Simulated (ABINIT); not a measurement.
# Beyond one shot: CaS (Oldhamite), part 3 of 3

Aim: iterate the self-energy on CaS (Oldhamite) and follow the gap from cycle to cycle.

ABINIT 10.8.3; LDA and many-body steps on it, plane waves. Known limits of the many-body steps: not at the basis limit; coarse k mesh.

So far. Step 9 (evGW0, cycle 5): Against the cycle before, the gap moves by +0.012 eV. Step 12 (evGW, cycle 1): Against G0W0 in ABINIT (4×4×4 mesh, 50 bands, screening to 106.1 eV, Godby-Needs plasmon pole), the gap moves by +0.769 eV.

The database entry behind the starting cell differs from later determinations by our own check (0.1 to 0.3 % short, probably kX units), so it need not match the best structure at ambient conditions.

## 15. evGW, cycle 2

This step: evGW on LDA, plane waves, norm-conserving pseudopotentials.

Contents of run.abi:

```
acell 3*1.0 Angstrom
rprim 
  -0.000000000000 2.843000000000 2.843000000000
  2.843000000000 -0.000000000000 2.843000000000
  2.843000000000 2.843000000000 -0.000000000000
ntypat 2
znucl 20 16
natom 2
typat 1 2
xred 
  0.000000000000 0.000000000000 0.000000000000
  0.500000000000 0.500000000000 0.500000000000
pp_dirpath "pseudos"
pseudos "Ca.upf, S.upf"
ecut 30
ngkpt 4 4 4
nshiftk 1
shiftk 0 0 0
kptopt 1
chksymbreak 0
istwfk *1
occopt 1
irdwfk 1
optdriver 4
nband 50
gwcalctyp 10
ecutsigx 30
symsigma 1
nkptgw 8
kptgw 
  0.0000000000 0.0000000000 0.0000000000
  0.2500000000 0.0000000000 0.0000000000
  0.5000000000 0.0000000000 0.0000000000
  0.2500000000 0.2500000000 0.0000000000
  0.5000000000 0.2500000000 0.0000000000
  -0.2500000000 0.2500000000 0.0000000000
  0.5000000000 0.5000000000 0.0000000000
  -0.2500000000 0.5000000000 0.2500000000
bdgw 
  1 14
  1 14
  1 14
  1 14
  1 14
  1 14
  1 14
  1 14
ecuteps 3.9
irdscr 1
ppmodel 1
irdqps 1
indata_prefix "in"
outdata_prefix "out"
tmpdata_prefix "tmp"
```

The run is started by

```sh
OMP_NUM_THREADS=1 mpirun -n 4 abinit run.abi > log
```

Numbers of over 12 decimals in the logs are rounded to 6 here.

The log of the run:

```text
.Version 10.8.3 of ABINIT. v10.8.2 released Aug 2026.

 Symmetries : space group Fm -3 m (#225); Bravais cF (face-center cubic)
[... echo of the input left out ...]
== DATASET  1 ==================================================================
-   mpi_nproc: 4, omp_nthreads: 1 (-1 if OMP is not activated)

--- !DatasetInfo
iteration_state: {dtset: 1, }
dimensions: {natom: 2, nkpt: 8, mband: 50, nsppol: 1, nspinor: 1, nspden: 1, mpw: 2468, }
cutoff_energies: {ecut:  30.0, pawecutdg:  -1.0, }
[...]
.  kptgw no:  3; Maximum DeltaE = (  -0.792  -0.091) for band index:  1
[...]
.  kptgw no:  7; Maximum DeltaE = (  -0.651  -0.551) for band index:  1
.  kptgw no:  8; Maximum DeltaE = (   2.076   0.031) for band index:  1

== END DATASET(S) ==============================================================
================================================================================

 -outvars: echo values of variables after computation  --------
           etotal      0.0000000000E+00
            nband          50
             nkpt           8
          spgroup         225
 [... the other variables as echoed above ...]

 Calculation completed.
```

The job ended after 26 s (4 MPI ranks of Arm Neoverse V1, shared host; peak memory 0.96 GiB; 1.8 min of CPU time).

This step gave:

| Property | Result |
| --- | --- |
| quasiparticle gap on the mesh | 4.981 eV |
| gap of the density functional on the mesh | 2.141 eV |
| k of the valence top | 0, 0, 0 |
| k of the conduction bottom | 0.5, 0.5, 0 |
| least direct quasiparticle gap on the computed points | 5.92 eV |

Against the cycle before, the gap moves by +0.082 eV.

## 16. Screening, 4×4×4 mesh, 50 bands, screening to 106.1 eV

This step: RPA screening on LDA, plane waves, norm-conserving pseudopotentials.

Contents of run.abi:

```
acell 3*1.0 Angstrom
rprim 
  -0.000000000000 2.843000000000 2.843000000000
  2.843000000000 -0.000000000000 2.843000000000
  2.843000000000 2.843000000000 -0.000000000000
ntypat 2
znucl 20 16
natom 2
typat 1 2
xred 
  0.000000000000 0.000000000000 0.000000000000
  0.500000000000 0.500000000000 0.500000000000
pp_dirpath "pseudos"
pseudos "Ca.upf, S.upf"
ecut 30
ngkpt 4 4 4
nshiftk 1
shiftk 0 0 0
kptopt 1
chksymbreak 0
istwfk *1
occopt 1
irdwfk 1
optdriver 3
nband 50
ecuteps 3.9
inclvkb 2
awtr 1
symchi 1
gwcalctyp 10
mbpt_sciss 2.898 eV
nqptdm 1
qptdm 
  0 0 0
indata_prefix "in"
outdata_prefix "out"
tmpdata_prefix "tmp"
```

The log of the run:

```text
.Version 10.8.3 of ABINIT. v10.8.2 released Aug 2026.

 Symmetries : space group Fm -3 m (#225); Bravais cF (face-center cubic)
[... echo of the input left out ...]
== DATASET  1 ==================================================================
-   mpi_nproc: 4, omp_nthreads: 1 (-1 if OMP is not activated)

--- !DatasetInfo
iteration_state: {dtset: 1, }
dimensions: {natom: 2, nkpt: 8, mband: 50, nsppol: 1, nspinor: 1, nspden: 1, mpw: 2468, }
cutoff_energies: {ecut:  30.0, pawecutdg:  -1.0, }
[...]
[... chi0 elements left out ...]
 For q-point:  0.000010 0.000020 0.000030
  dielectric constant =   4.0155
  dielectric constant without local fields =   4.5285

  Average fulfillment of the sum rule on Im[epsilon] for q-point    1 :     64.42  [%]
[... wings left out ...]
== END DATASET(S) ==============================================================
================================================================================

 -outvars: echo values of variables after computation  --------
           etotal      0.0000000000E+00
            nband          50
             nkpt           8
          spgroup         225
 [... the other variables as echoed above ...]

 Calculation completed.
```

Elapsed: 3 s, on 4 MPI ranks; peak memory 0.12 GiB; 12 s of CPU time.

Numbers from this step:

| Property | Result |
| --- | --- |
| ε∞ with local fields, on this mesh, along the program's q direction | 4.016 |
| the same without local fields | 4.529 |
| plasma frequency | 21.91 eV |
| plane waves in the screening matrix | 113 |

This screening uses the functional's bands under a rigid shift, the mean opening of the cycle before.

## 17. Screening, 4×4×4 mesh, 50 bands, screening to 106.1 eV

This step: RPA screening on LDA from quasiparticle energies, plane waves, norm-conserving pseudopotentials.

run.abi: that of step 16 with these lines changed.

```diff
@@ -29,7 +29,13 @@
 symchi 1
+irdqps 1
 gwcalctyp 10
-mbpt_sciss 2.898 eV
-nqptdm 1
+nqptdm 7
 qptdm 
-  0 0 0
+  0.2500000000 0.0000000000 0.0000000000
+  0.5000000000 0.0000000000 0.0000000000
+  0.2500000000 0.2500000000 0.0000000000
+  0.5000000000 0.2500000000 0.0000000000
+  -0.2500000000 0.2500000000 0.0000000000
+  0.5000000000 0.5000000000 0.0000000000
+  -0.2500000000 0.5000000000 0.2500000000
 indata_prefix "in"
```

Contents of mrgscr.stdin:

```
2
merged
q0_SCR
out_SCR
1
```

The run is started by

```sh
OMP_NUM_THREADS=1 mpirun -n 4 abinit run.abi > log; mrgscr < mrgscr.stdin
```

The log of the run:

```text
.Version 10.8.3 of ABINIT. v10.8.2 released Aug 2026.

 Symmetries : space group Fm -3 m (#225); Bravais cF (face-center cubic)
[... echo of the input left out ...]
== DATASET  1 ==================================================================
-   mpi_nproc: 4, omp_nthreads: 1 (-1 if OMP is not activated)

--- !DatasetInfo
iteration_state: {dtset: 1, }
dimensions: {natom: 2, nkpt: 8, mband: 50, nsppol: 1, nspinor: 1, nspden: 1, mpw: 2468, }
cutoff_energies: {ecut:  30.0, pawecutdg:  -1.0, }
[...]
q-point number  1        q = ( 0.250000, 0.000000, 0.000000) [r.l.u.]
--------------------------------------------------------------------------------
[... chi0 elements left out ...]
  Average fulfillment of the sum rule on Im[epsilon] for q-point    2 :     87.00  [%]

--------------------------------------------------------------------------------
  q-point number  2        q = ( 0.500000, 0.000000, 0.000000) [r.l.u.]
--------------------------------------------------------------------------------
[... chi0 elements left out ...]
  Average fulfillment of the sum rule on Im[epsilon] for q-point    3 :     76.16  [%]

 [... 5 further q-points ...]
```

Run time: 5.4 s. Hardware: 4 MPI ranks; peak memory 0.44 GiB; 21 s of CPU time.

Numbers from this step:

```yaml
plasma_frequency: 21.91 eV
plane_waves_in_the_screening_matrix: 113
```

This screening reads the quasiparticle levels of the cycle before.

## 18. evGW, cycle 3

This step: evGW on LDA, plane waves, norm-conserving pseudopotentials.

run.abi: that of step 17 with these lines changed.

```diff
@@ -23,12 +23,10 @@
 irdwfk 1
-optdriver 3
+optdriver 4
 nband 50
-ecuteps 3.9
-inclvkb 2
-awtr 1
-symchi 1
-irdqps 1
 gwcalctyp 10
-nqptdm 7
-qptdm 
+ecutsigx 30
+symsigma 1
+nkptgw 8
+kptgw 
+  0.0000000000 0.0000000000 0.0000000000
   0.2500000000 0.0000000000 0.0000000000
@@ -40,2 +38,15 @@
   -0.2500000000 0.5000000000 0.2500000000
+bdgw 
+  1 14
+  1 14
+  1 14
+  1 14
+  1 14
+  1 14
+  1 14
+  1 14
+ecuteps 3.9
+irdscr 1
+ppmodel 1
+irdqps 1
 indata_prefix "in"
```

The run is started by

```sh
OMP_NUM_THREADS=1 mpirun -n 4 abinit run.abi > log
```

The log of the run:

```text
.Version 10.8.3 of ABINIT. v10.8.2 released Aug 2026.

 Symmetries : space group Fm -3 m (#225); Bravais cF (face-center cubic)
[... echo of the input left out ...]
== DATASET  1 ==================================================================
-   mpi_nproc: 4, omp_nthreads: 1 (-1 if OMP is not activated)

--- !DatasetInfo
iteration_state: {dtset: 1, }
dimensions: {natom: 2, nkpt: 8, mband: 50, nsppol: 1, nspinor: 1, nspden: 1, mpw: 2468, }
cutoff_energies: {ecut:  30.0, pawecutdg:  -1.0, }
[...]
.  kptgw no:  3; Maximum DeltaE = (   1.075   0.055) for band index:  1
[...]
.  kptgw no:  7; Maximum DeltaE = (   0.626   0.132) for band index:  1
.  kptgw no:  8; Maximum DeltaE = ( -11.772   0.205) for band index:  1

== END DATASET(S) ==============================================================
================================================================================

 -outvars: echo values of variables after computation  --------
           etotal      0.0000000000E+00
            nband          50
             nkpt           8
          spgroup         225
 [... the other variables as echoed above ...]

 Calculation completed.
```

The job ended after 26 s (4 MPI ranks; peak memory 0.96 GiB).

Numbers from this step:

```yaml
quasiparticle_gap_on_the_mesh: 4.981 eV
gap_of_the_density_functional_on_the_mesh: 2.141 eV
k_of_the_valence_top: 0, 0, 0
k_of_the_conduction_bottom: 0.5, 0.5, 0
least_direct_quasiparticle_gap_on_the_computed_points: 5.921 eV
```

Against the cycle before, the gap moves by +0.000 eV.

## 19. Side by side

Times are wall times on 4 MPI ranks of Arm Neoverse V1, shared host, good to a factor of about two. A run's time includes the screening step that it read.

| run | mesh | bands | screening cutoff (eV) | DFT gap (eV) | gap on the mesh (eV) | direct (eV) | ε∞ used | time |
| --- | --- | --- | --- | --- | --- | --- | --- | --- |
| G0W0 | 4×4×4 | 50 | 106.1 | 2.141 | 4.130 | 5.033 | 5.44 | 9.7 s |
| evGW0, cycle 1 | 4×4×4 | 50 | 106.1 | 2.141 | 4.610 | 5.538 | 5.44 | 33 s |
| evGW0, cycle 2 | 4×4×4 | 50 | 106.1 | 2.141 | 4.414 | 5.330 | 5.44 | 33 s |
| evGW0, cycle 3 | 4×4×4 | 50 | 106.1 | 2.141 | 4.447 | 5.365 | 5.44 | 33 s |
| evGW0, cycle 4 | 4×4×4 | 50 | 106.1 | 2.141 | 4.430 | 5.347 | 5.44 | 33 s |
| evGW0, cycle 5 | 4×4×4 | 50 | 106.1 | 2.141 | 4.442 | 5.360 | 5.44 | 33 s |
| evGW, cycle 1 | 4×4×4 | 50 | 106.1 | 2.141 | 4.899 | 5.836 | 4.21 | 35 s |
| evGW, cycle 2 | 4×4×4 | 50 | 106.1 | 2.141 | 4.981 | 5.920 | 4.04 | 35 s |
| evGW, cycle 3 | 4×4×4 | 50 | 106.1 | 2.141 | 4.981 | 5.921 | 4.02 | 35 s |

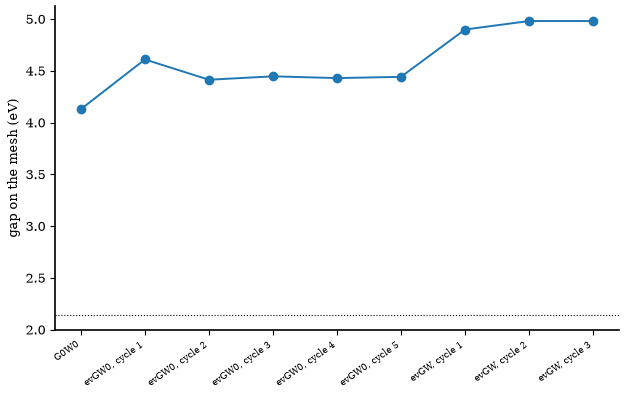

The gap through the cycles; the dotted line is the starting gap.

## 20. Results

| Quantity | Value |
| --- | --- |
| G0W0 | 4.130 eV |
| evGW0, cycle 1 | 4.610 eV |
| evGW0, cycle 2 | 4.414 eV |
| evGW0, cycle 3 | 4.447 eV |
| evGW0, cycle 4 | 4.430 eV |
| evGW0, cycle 5 | 4.442 eV |
| evGW, cycle 1 | 4.899 eV |
| evGW, cycle 2 | 4.981 eV |
| evGW, cycle 3 | 4.981 eV |
| known limits | not at the basis limit; coarse k mesh |

What this shows: Only the bands that the input lists are updated; the others, empty or deep, keep the functional's energies or take a rigid shift. The evGW loop starts from the last levels of evGW0, so its cycles and time come on top of those. evGW0 ends at 4.44 eV, +0.31 eV from G0W0, after 5 cycles that took 2.2 min beside the first screening; the last moved the gap by 0.012 eV. evGW ends at 4.98 eV, +0.85 eV from G0W0, after 3 cycles that took 1.7 min beside the first screening; the last moved the gap by 0.000 eV. The first cycle of evGW0 takes the full correction, without the factor Z, so it overshoots the one-shot value. Bands and cutoff are finite, so the gap is not at the basis limit. The miss can reach some tenths of an eV and take either sign; the mesh is an error of its own. The 4×4×4 mesh is coarse for this cell, which bears on the long-range parts of exchange and screening. In the updated screening the q = 0 part is built from Kohn-Sham bands under a rigid shift, the other q from the quasiparticle levels.

[Paths, hosts, dates, memory and timing lines, banners, echoed tables and standing remarks are left out of the program output.]

[Logs are printed without paths, hosts, clocks, repeated set-up lines and the standing remarks that a program may print on its own settings, such as how far it seeks lower states.]

[Runs of the session that timed out or met a known fault of the program may be left out.]

[Hosts, paths, dates, database ids (printed as entryN), source tags and the programs' standing remarks are cut or masked in the printed files.]

[G0W0 gaps are taken among the corrected bands and points alone; a level outside them can change the order at an edge.]

[Where the unnamed code stands beside ABINIT at settings called matched, ABINIT's density can come from a denser mesh and the files from another edition; pairs whose starting gaps differed by over 0.03 eV were left out, so agreement reads better than it is.]
